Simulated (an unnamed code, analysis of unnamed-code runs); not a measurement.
## The hydrogen interstitial H_i (bond centre, by N) in Li9S3N (Pm-3m) at charge +1

One charge state (+1) of a hydrogen interstitial in Li9S3N (Pm-3m), run in a cell of 104 host atoms with 1 H put in.

Method: plane-wave PAW DFT, PBEsol; relaxation and single points of a defect supercell at fixed charge in a uniform background, in the unnamed code.

## Step 1: Set-up

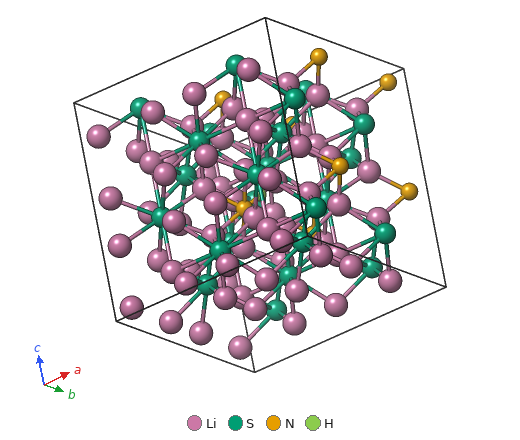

Start, viewed from a free direction; lithium pink, sulfur teal, nitrogen orange, hydrogen green. Bonds to atoms that aren't drawn are left out.

The cell holds 105 atoms: 72 Li, 24 S, 8 N and 1 H. Its edges and angles: a = 10.909 Å, b = 10.909 Å, c = 10.909 Å, α = 90.0°, β = 90.0°, γ = 90.0°. It derives from Li9S3N (space group Pm-3m). Nearest the centre at fractional (0.554, 0.554, 0.554): H105 at 0.00 Å, N104 at 1.02 Å, Li93 at 1.03 Å, Li44 at 1.96 Å, Li69 at 1.96 Å, Li87 at 1.96 Å, Li60 at 2.58 Å, Li27 at 2.58 Å. The cell carries charge +1.

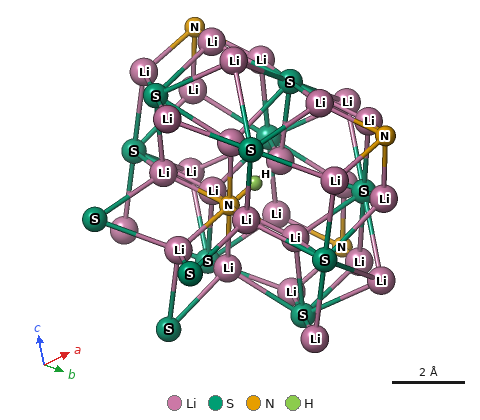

The atoms within 5 Å of the centre.

Screening for the image-charge correction: ε∞ = 4.54, ε0 = 11.18, from a response run on this crystal (DFPT, PBEsol) at that run's own cell.

The cell's shortest repeat is 10.9 Å.

## Step 2: Relaxation, PBEsol

Each atom starts 0.05 Å or so off its site in a random direction: a symmetric start keeps its symmetry, and would miss off-centre moves and Jahn–Teller distortions. Forces are taken at the zone centre alone. The cell holds 1 electron fewer than the neutral one, with a uniform background that keeps it neutral on the whole.

File qp1.relax_smeared/input.yaml:

```yaml
crystal:
  lattice:
    - [10.90945604, 0.0, 0.0]
    - [0.0, 10.90945604, 0.0]
    - [0.0, 0.0, 10.90945604]
  atoms:
    - { symbol: Li, position: [0.39151863, 0.10848137, 0.39151863] }
    - { symbol: Li, position: [0.10848137, 0.10848137, 0.10848137] }
    - { symbol: Li, position: [0.39151863, 0.39151863, 0.39151863] }
    - { symbol: Li, position: [0.10848137, 0.39151863, 0.10848137] }
    - { symbol: Li, position: [0.39151863, 0.10848137, 0.10848137] }
    - { symbol: Li, position: [0.39151863, 0.39151863, 0.10848137] }
    - { symbol: Li, position: [0.25, 0.25, 0.25] }
    - { symbol: Li, position: [0.10848137, 0.39151863, 0.39151863] }
    - { symbol: Li, position: [0.10848137, 0.10848137, 0.39151863] }
    - { symbol: S, position: [0.25, 0.25, 0.0] }
    - { symbol: S, position: [0.0, 0.25, 0.25] }
    - { symbol: S, position: [0.25, 0.0, 0.25] }
    - { symbol: "N", position: [0.0, 0.0, 0.0] }
    - { symbol: Li, position: [0.39151863, 0.10848137, 0.89151863] }
    - { symbol: Li, position: [0.10848137, 0.10848137, 0.60848137] }
    - { symbol: Li, position: [0.39151863, 0.39151863, 0.89151863] }
    - { symbol: Li, position: [0.10848137, 0.39151863, 0.60848137] }
    - { symbol: Li, position: [0.39151863, 0.10848137, 0.60848137] }
    - { symbol: Li, position: [0.39151863, 0.39151863, 0.60848137] }
    - { symbol: Li, position: [0.25, 0.25, 0.75] }
    - { symbol: Li, position: [0.10848137, 0.39151863, 0.89151863] }
    - { symbol: Li, position: [0.10848137, 0.10848137, 0.89151863] }
    - { symbol: S, position: [0.25, 0.25, 0.5] }
    - { symbol: S, position: [0.0, 0.25, 0.75] }
    - { symbol: S, position: [0.25, 0.0, 0.75] }
    - { symbol: "N", position: [0.0, 0.0, 0.5] }
    - { symbol: Li, position: [0.39151863, 0.60848137, 0.39151863] }
    - { symbol: Li, position: [0.10848137, 0.60848137, 0.10848137] }
    - { symbol: Li, position: [0.39151863, 0.89151863, 0.39151863] }
    - { symbol: Li, position: [0.10848137, 0.89151863, 0.10848137] }
    - { symbol: Li, position: [0.39151863, 0.60848137, 0.10848137] }
    - { symbol: Li, position: [0.39151863, 0.89151863, 0.10848137] }
    - { symbol: Li, position: [0.25, 0.75, 0.25] }
    - { symbol: Li, position: [0.10848137, 0.89151863, 0.39151863] }
    - { symbol: Li, position: [0.10848137, 0.60848137, 0.39151863] }
    - { symbol: S, position: [0.25, 0.75, 0.0] }
    - { symbol: S, position: [0.0, 0.75, 0.25] }
    - { symbol: S, position: [0.25, 0.5, 0.25] }
    - { symbol: "N", position: [0.0, 0.5, 0.0] }
    - { symbol: Li, position: [0.39151863, 0.60848137, 0.89151863] }
    - { symbol: Li, position: [0.10848137, 0.60848137, 0.60848137] }
    - { symbol: Li, position: [0.39151863, 0.89151863, 0.89151863] }
    - { symbol: Li, position: [0.10848137, 0.89151863, 0.60848137] }
    - { symbol: Li, position: [0.39151863, 0.60848137, 0.60848137] }
    - { symbol: Li, position: [0.39151863, 0.89151863, 0.60848137] }
    - { symbol: Li, position: [0.25, 0.75, 0.75] }
    - { symbol: Li, position: [0.10848137, 0.89151863, 0.89151863] }
    - { symbol: Li, position: [0.10848137, 0.60848137, 0.89151863] }
    - { symbol: S, position: [0.25, 0.75, 0.5] }
    - { symbol: S, position: [0.0, 0.75, 0.75] }
    - { symbol: S, position: [0.25, 0.5, 0.75] }
    - { symbol: "N", position: [0.0, 0.5, 0.5] }
    - { symbol: Li, position: [0.89151863, 0.10848137, 0.39151863] }
    - { symbol: Li, position: [0.60848137, 0.10848137, 0.10848137] }
    - { symbol: Li, position: [0.89151863, 0.39151863, 0.39151863] }
    - { symbol: Li, position: [0.60848137, 0.39151863, 0.10848137] }
    - { symbol: Li, position: [0.89151863, 0.10848137, 0.10848137] }
    - { symbol: Li, position: [0.89151863, 0.39151863, 0.10848137] }
    - { symbol: Li, position: [0.75, 0.25, 0.25] }
    - { symbol: Li, position: [0.60848137, 0.39151863, 0.39151863] }
    - { symbol: Li, position: [0.60848137, 0.10848137, 0.39151863] }
    - { symbol: S, position: [0.75, 0.25, 0.0] }
    - { symbol: S, position: [0.5, 0.25, 0.25] }
    - { symbol: S, position: [0.75, 0.0, 0.25] }
    - { symbol: "N", position: [0.5, 0.0, 0.0] }
    - { symbol: Li, position: [0.89151863, 0.10848137, 0.89151863] }
    - { symbol: Li, position: [0.60848137, 0.10848137, 0.60848137] }
    - { symbol: Li, position: [0.89151863, 0.39151863, 0.89151863] }
    - { symbol: Li, position: [0.60848137, 0.39151863, 0.60848137] }
    - { symbol: Li, position: [0.89151863, 0.10848137, 0.60848137] }
    - { symbol: Li, position: [0.89151863, 0.39151863, 0.60848137] }
    - { symbol: Li, position: [0.75, 0.25, 0.75] }
    - { symbol: Li, position: [0.60848137, 0.39151863, 0.89151863] }
    - { symbol: Li, position: [0.60848137, 0.10848137, 0.89151863] }
    - { symbol: S, position: [0.75, 0.25, 0.5] }
    - { symbol: S, position: [0.5, 0.25, 0.75] }
    - { symbol: S, position: [0.75, 0.0, 0.75] }
    - { symbol: "N", position: [0.5, 0.0, 0.5] }
    - { symbol: Li, position: [0.89151863, 0.60848137, 0.39151863] }
    - { symbol: Li, position: [0.60848137, 0.60848137, 0.10848137] }
    - { symbol: Li, position: [0.89151863, 0.89151863, 0.39151863] }
    - { symbol: Li, position: [0.60848137, 0.89151863, 0.10848137] }
    - { symbol: Li, position: [0.89151863, 0.60848137, 0.10848137] }
    - { symbol: Li, position: [0.89151863, 0.89151863, 0.10848137] }
    - { symbol: Li, position: [0.75, 0.75, 0.25] }
    - { symbol: Li, position: [0.60848137, 0.89151863, 0.39151863] }
    - { symbol: Li, position: [0.60848137, 0.60848137, 0.39151863] }
    - { symbol: S, position: [0.75, 0.75, 0.0] }
    - { symbol: S, position: [0.5, 0.75, 0.25] }
    - { symbol: S, position: [0.75, 0.5, 0.25] }
    - { symbol: "N", position: [0.5, 0.5, 0.0] }
    - { symbol: Li, position: [0.89151863, 0.60848137, 0.89151863] }
    - { symbol: Li, position: [0.60848137, 0.60848137, 0.60848137] }
    - { symbol: Li, position: [0.89151863, 0.89151863, 0.89151863] }
    - { symbol: Li, position: [0.60848137, 0.89151863, 0.60848137] }
    - { symbol: Li, position: [0.89151863, 0.60848137, 0.60848137] }
    - { symbol: Li, position: [0.89151863, 0.89151863, 0.60848137] }
    - { symbol: Li, position: [0.75, 0.75, 0.75] }
    - { symbol: Li, position: [0.60848137, 0.89151863, 0.89151863] }
    - { symbol: Li, position: [0.60848137, 0.60848137, 0.89151863] }
    - { symbol: S, position: [0.75, 0.75, 0.5] }
    - { symbol: S, position: [0.5, 0.75, 0.75] }
    - { symbol: S, position: [0.75, 0.5, 0.75] }
    - { symbol: "N", position: [0.5, 0.5, 0.5] }
    - { symbol: H, position: [0.554215, 0.554215, 0.554215] }
  host:
    repeats: [2, 2, 2]
    atoms:
      - { symbol: Li, position: [0.78303726, 0.21696274, 0.78303726] }
      - { symbol: Li, position: [0.21696274, 0.21696274, 0.21696274] }
      # ... 11 more atoms of the perfect host
total_charge: 1
basis:
  ecutwfc: 420
  xc_grid: 2
hamiltonian:
  xc: pbesol
kpoints:
  mp_grid: { grid: [1, 1, 1] }
scf:
  occupations: { method: fermi_dirac, width: 0.01 }
  max_iter: 60
output:
  forces: true
  charged_corrections:
    epsilon: 4.54
    static_epsilon: 11.18
    defect_position: [0.554215, 0.554215, 0.554215]
relax:
  f_tol: 0.01
  max_steps: 80
  random_displacement: { amplitude: 0.05, seed: 4768 }
checkpoint:
  write: "../qp1.relax_smeared.run"
  compress: false
  write_wavefunctions: true
  write_every: 100000
```

Command:

```console
$ dft run input.yaml --threads 4 --pin off --max-ram 7536MiB --backend cpu --events-out ev --progress --plain --runs-dir out
```

Numbers of over 12 decimals in the logs are rounded to 6 here.

The program printed:

```text
[... repeated set-up lines and file paths are left out, and long positions are rounded to six places ...]
Engine: dft, aarch64-unknown-linux-gnu
Pseudopotentials: kind: paw
Pseudopotential: Li, paw, valence charge 3, recommended cutoff 420 eV (normal), Li.paw
Pseudopotential: S, paw, valence charge 6, recommended cutoff 420 eV (normal), S.paw
Pseudopotential: N, paw, valence charge 5, recommended cutoff 420 eV (normal), N.paw
Pseudopotential: H, paw, valence charge 1, recommended cutoff 420 eV (normal), H.paw
Functional definition: PBEsol
  exchange = pbesol_x
  correlation = pbesol_c
Crystal: 105 atoms, lattice volume = 1298.402 Å³
Basis set: ecut = 420 eV, 25413 PW (Γ), exchange–correlation on 150×150×150 points (8 copies of the dense FFT grid, shifted against one another)
Bands: 305, of which v1, the nominal top of the filled ones, is band 200 counted from 1 (199 counted from 0)
Symmetry: 1 space group operations
k-points: 1
Non-local potential: Li, projectors of the file, l = 0: 3, l = 1: 2, l = 2: 1
Non-local potential: S, projectors of the file, l = 0: 2, l = 1: 2, l = 2: 2
Non-local potential: N, projectors of the file, l = 0: 2, l = 1: 2, l = 2: 1
Non-local potential: H, projectors of the file, l = 0: 2, l = 1: 1
PAW form: soft (Blöchl's): semilocal exchange-correlation on the pseudo side does not see the compensation charge
PAW frozen core: S, regenerated for the run's functional, and the local potential with it (the file was generated under x = pbe(κ = 0.804, μ = 0.219515), c = pbe(β = 0.066725))
PAW frozen core: N, regenerated for the run's functional, and the local potential with it (the file was generated under x = pbe(κ = 0.804, μ = 0.219515), c = pbe(β = 0.066725))
PAW one-centre angular grid: Li, 110 points (default); XC on 64 Gauss nodes
PAW one-centre angular grid: S, 110 points (default); XC on 64 Gauss nodes
PAW one-centre angular grid: N, 110 points (default); XC on 64 Gauss nodes
PAW one-centre angular grid: H, 110 points (default); XC on 64 Gauss nodes
Initial density: superposition of atomic densities (neutral atoms scaled as one to the charged cell's electrons: chi_scale 0, normalization atom), corrected by the library's trained network
Initial wavefunctions: pseudopotential atomic-orbital guess
Functional: x = pbesol(κ = 0.804, μ = 0.123457), c = pbesol(β = 0.046)
SCF iter   1: F=—  HF=-39009.682048 eV  |F-HF|=—  |Δ(HF+E_count)|=         —  Δρ=4.58e-3  dr2=4.70e-1  ethr=1.77e-3  ⟨swp⟩=7.0  Hψ=1442  notcnv=0  defer=72
preconditioner: auto → Resta (q_TF=auto, 2.242 Å⁻¹)  ε∞=3.5  [insulator: Δε(μ)=2.131 eV  Ē_g=10.414 eV  σ=0.010 eV  W_gap=1.00  n_scr=250 (ndim 8)  ℏωp=16.5 eV  f_vac=0.000  D(μ)=0.00/eV (n_scr^D=0)  ε∞_Penn≈3.5]
SCF iter   2: F=—  HF=-39009.543871 eV  |F-HF|=—  |Δ(HF+E_count)|=   1.38e-1  Δρ=1.97e-3  dr2=1.16e-1  ethr=1.18e-4  ⟨swp⟩=2.0  Hψ=483  notcnv=0  defer=100
SCF iter   3: F=—  HF=-39009.505559 eV  |F-HF|=—  |Δ(HF+E_count)|=   3.83e-2  Δρ=4.60e-4  dr2=8.34e-3  ethr=2.89e-5  ⟨swp⟩=3.0  Hψ=409  notcnv=0  defer=101
SCF iter   4: F=—  HF=-39009.502491 eV  |F-HF|=—  |Δ(HF+E_count)|=   3.07e-3  Δρ=1.20e-4  dr2=3.53e-4  ethr=2.08e-6  ⟨swp⟩=2.0  Hψ=483  notcnv=0  defer=101
SCF iter   5: F=—  HF=-39009.501445 eV  |F-HF|=—  |Δ(HF+E_count)|=   1.05e-3  Δρ=3.62e-5  dr2=2.06e-5  ethr=8.82e-8  ⟨swp⟩=2.0  Hψ=332  notcnv=0  defer=101
SCF iter   6: F=-39009.501442 eV  HF=-39009.501443 eV  |F-HF|=5.47e-7  |Δ(HF+E_count)|=   1.81e-6  Δρ=8.45e-6  dr2=1.12e-6  ethr=6.25e-10  ⟨swp⟩=4.0  Hψ=807  notcnv=0
SCF 1 converged in 6 iterations: F = -39009.501442 eV  dr2 = 1.12e-6
  greatest PAW one-centre occupation: 1.000 electrons in one spin orbital (limit 2), on the Li atom at site 92 (counted from 0), in its partial waves of l = 0
relax step   1: F+E_penalty+E_count = -39009.50144217 eV  Δ(F+E_penalty+E_count) = +0.000e0 eV  max|allowed force component| = 4.769e0 eV/Å  Δτ_max = 0.0000 Å  (6 SCF iters, dr2 threshold 2.50e-6 eV, accepted)
[... the SCF cycles and remarks between the steps are left out from here to the last step ...]
relax step   2: F+E_penalty+E_count = -39011.08883884 eV  Δ(F+E_penalty+E_count) = -1.587e0 eV  max|allowed force component| = 2.820e0 eV/Å  Δτ_max = 0.1512 Å  (6 SCF iters, dr2 threshold 1.00e-4 eV, accepted)
relax step   3: F+E_penalty+E_count = -39011.92799444 eV  Δ(F+E_penalty+E_count) = -8.392e-1 eV  max|allowed force component| = 1.939e0 eV/Å  Δτ_max = 0.2000 Å  (6 SCF iters, dr2 threshold 1.00e-4 eV, accepted)
relax step   4: F+E_penalty+E_count = -39012.24825545 eV  Δ(F+E_penalty+E_count) = -3.203e-1 eV  max|allowed force component| = 3.209e-1 eV/Å  Δτ_max = 0.1752 Å  (6 SCF iters, dr2 threshold 1.00e-4 eV, accepted)
relax step   5: F+E_penalty+E_count = -39012.28976870 eV  Δ(F+E_penalty+E_count) = -4.151e-2 eV  max|allowed force component| = 6.716e-1 eV/Å  Δτ_max = 0.2000 Å  (6 SCF iters, dr2 threshold 6.43e-6 eV, accepted)
relax step   6: F+E_penalty+E_count = -39012.34856247 eV  Δ(F+E_penalty+E_count) = -5.879e-2 eV  max|allowed force component| = 2.762e-1 eV/Å  Δτ_max = 0.2000 Å  (6 SCF iters, dr2 threshold 2.82e-5 eV, accepted)
relax step   7: F+E_penalty+E_count = -39012.40536935 eV  Δ(F+E_penalty+E_count) = -5.681e-2 eV  max|allowed force component| = 2.951e-1 eV/Å  Δτ_max = 0.2000 Å  (6 SCF iters, dr2 threshold 1.29e-5 eV, accepted)
relax step   8: F+E_penalty+E_count = -39012.42927179 eV  Δ(F+E_penalty+E_count) = -2.390e-2 eV  max|allowed force component| = 1.564e-2 eV/Å  Δτ_max = 0.1299 Å  (6 SCF iters, dr2 threshold 1.47e-5 eV, accepted)
relax step   9: F+E_penalty+E_count = -39012.42927182 eV  Δ(F+E_penalty+E_count) = -2.815e-8 eV  max|allowed force component| = 1.571e-2 eV/Å  Δτ_max = 0.0000 Å  (6 SCF iters, accepted)
SCF iter   1: F=—  HF=-39012.431045 eV  |F-HF|=—  |Δ(HF+E_count)|=         —  Δρ=2.45e-4  dr2=5.39e-4  ethr=2.09e-6  ⟨swp⟩=6.0  Hψ=776  notcnv=0  defer=84
SCF iter   2: F=—  HF=-39012.431015 eV  |F-HF|=—  |Δ(HF+E_count)|=   2.98e-5  Δρ=1.31e-4  dr2=1.55e-4  ethr=1.35e-7  ⟨swp⟩=2.0  Hψ=414  notcnv=0  defer=84
SCF iter   3: F=—  HF=-39012.431001 eV  |F-HF|=—  |Δ(HF+E_count)|=   1.37e-5  Δρ=1.11e-5  dr2=2.34e-6  ethr=3.88e-8  ⟨swp⟩=2.0  Hψ=384  notcnv=0  defer=84
SCF iter   4: F=—  HF=-39012.429707 eV  |F-HF|=—  |Δ(HF+E_count)|=   1.29e-3  Δρ=4.13e-6  dr2=2.24e-7  ethr=5.85e-10  ⟨swp⟩=2.0  Hψ=404  notcnv=0  defer=84
iter 5 did not close the SCF: its close was put off for the readings that it lacked (scf_convergence_deferred on its scf_iter line)
SCF iter   5: F=-39012.429707 eV  HF=-39012.429707 eV  |F-HF|=6.76e-9  |Δ(HF+E_count)|=   7.79e-8  Δρ=8.14e-7  dr2=1.38e-8  ethr=5.60e-11  ⟨swp⟩=2.0  Hψ=404  notcnv=0  defer=84
SCF iter   6: F=-39012.429707 eV  HF=-39012.429707 eV  |F-HF|=2.47e-10  |Δ(HF+E_count)|=   1.86e-9  Δρ=2.58e-7  dr2=1.09e-9  ethr=3.45e-12  ⟨swp⟩=1.0  Hψ=711  notcnv=0
SCF 10 converged in 6 iterations: F = -39012.429707 eV  dr2 = 1.09e-9
relax step  10: F+E_penalty+E_count = -39012.42970702 eV  Δ(F+E_penalty+E_count) = -4.352e-4 eV  max|allowed force component| = 2.910e-3 eV/Å  Δτ_max = 0.0130 Å  (6 SCF iters, accepted)
NSCF: frozen V_eff on 1 k-points
the band table was solved once a step of the walk had ended and its energy, with any forces and stress, was formed, with the checks that follow a solve (1233 applications of the Hamiltonian). They found nothing against the state; [...]
SCF converged after 6 iterations
Free energy (F): -39012.429707 eV
Harris-Foulkes:  -39012.429707 eV  (|F-HF|=2.47e-10)
Internal energy: -39012.429707 eV  (E = F + TS)
E sigma→0 (E₀):  -39012.429707 eV
Fermi energy:    4.903509 eV
--- Per-component energies (eV) ---
  E_band       = -5951.514548
  E_kinetic    = 5264.652026
  E_local      = -12739.199329  (includes V_loc(G=0)·N_el)
  E_nonlocal   = -1334.411321
  E_hartree    = 3871.365499
  E_xc         = -3603.764691
  E_vxc        = -3771.925671  (∫ρ·V_xc dr)
  E_paw        = -16411.563754  (= ΣΔE_a)
  E_vpaw       = -1113.362019  (= ΣTr[D̂ρ^β])
  E_aug_tail   = 0.000824  (compensation charges beyond the density's cutoff)
  E_ewald      = -14061.220534
  E_core_change = 1.711574  (= ΣΔE_core)
  E_smearing   = -0.000000  (= −TS)
  E_closure    = 0.000000  (closes the sum)
  E_deformation_potential = 14.067355  (in the stress; not in F)
  Σ components = -39012.429707   (vs F -39012.429707, Δ=0.00e0)
--- Forces (eV/Å), atoms counted from 1 ---
  atom   1  Li     0.00061707    -0.00025236    -0.00025108
  atom   2  Li    -0.00041643     0.00009984     0.00010410
  atom   3  Li     0.00019823    -0.00085028    -0.00088428
  [... 15 atoms left out ...]
  atom  19  Li     0.00095025    -0.00099902     0.00091716
  [... 7 atoms left out ...]
  atom  27  Li     0.00090061     0.00085067    -0.00097651
  [... 16 atoms left out ...]
  atom  44  Li     0.00022193     0.00102659     0.00098068
  [... 15 atoms left out ...]
  atom  60  Li     0.00009902    -0.00117290    -0.00110644
  [... 8 atoms left out ...]
  atom  69  Li     0.00006135    -0.00079873     0.00099005
  [... 17 atoms left out ...]
  atom  87  Li     0.00013991     0.00090567    -0.00061608
  [... 5 atoms left out ...]
  atom  93  Li    -0.00075409    -0.00008447    -0.00000988
  [... 10 atoms left out ...]
  atom 104  N     -0.00291029     0.00022865     0.00022909
  atom 105  H      0.00130190    -0.00106450    -0.00106002
  max |Σ_I F_I| component: 1.35e-5 eV/Å
--- Charged-cell corrections in eV (Makov–Payne, q = +1.000 e, ε = 11.180) ---
  F (periodic)     = -39012.429707  (uncorrected; the corrections below are reported, never added to it)
  E_corr1          = +0.167487  (monopole, q²α_M/2εL)
  F Makov-Payne    = -39012.262220  (F + E_corr1; no measured alignment; for a localised charge, not one spread in a band: unchecked)
  no potential alignment in this run, which stands beside a crystal: run the host's input off dft write-host-input, and read the two finished runs by dft place-levels (neither reads a slab, a wire or a sheet, whose cell leaves a vacuum)
--- Band table (eV) ---
  k-point 0: bands = ["-41.5280", "-41.5279", "-41.5278", "-41.5277", [... 297 left out ...] "11.3686", "11.3771", "11.4144", "11.4144"]
--- Relaxed structure (10 steps of the walk, 10 accepted, 0 SCFs on fresh bases) ---
  F+E_penalty+E_count = -39012.42970702 eV   max|allowed force component| = 2.910e-3 eV/Å
  atoms:
    - { symbol: Li, position: [0.390717, 0.108378, 0.391775] }
    - { symbol: Li, position: [0.108573, 0.108587, 0.108410] }
    - { symbol: Li, position: [0.389373, 0.387158, 0.386977] }
    [... 15 atoms left out ...]
    - { symbol: Li, position: [0.389308, 0.387169, 0.613580] }
    [... 7 atoms left out ...]
    - { symbol: Li, position: [0.389310, 0.613763, 0.386991] }
    [... 16 atoms left out ...]
    - { symbol: Li, position: [0.389386, 0.613761, 0.613584] }
    [... 15 atoms left out ...]
    - { symbol: Li, position: [0.612410, 0.378354, 0.378173] }
    [... 8 atoms left out ...]
    - { symbol: Li, position: [0.612382, 0.378289, 0.622441] }
    [... 17 atoms left out ...]
    - { symbol: Li, position: [0.612381, 0.622620, 0.378106] }
    [... 5 atoms left out ...]
    - { symbol: Li, position: [0.612510, 0.622730, 0.622549] }
    [... 10 atoms left out ...]
    - { symbol: N, position: [0.499287, 0.500454, 0.500273] }
    - { symbol: H, position: [0.594877, 0.500591, 0.500411] }
```

It took 71 s on 4 threads of Arm Neoverse V2, shared host; peak memory 1.5 GiB; 4.5 min of CPU time.

(Part 1 of 2 ends here.)

[Logs are printed without paths, hosts, clocks, repeated set-up lines and the standing remarks that a program may print on its own settings, such as how far it seeks lower states.]

[Hosts, paths, dates, database ids (printed as entryN), source tags and the programs' standing remarks are cut or masked in the printed files.]

[A defect's name tells the site on which it was built; relaxed atoms can leave that site.]

[For some hosts the program warned that the k-mesh of the response run may be too coarse for force constants and the static dielectric constant; such warnings are not shown here.]
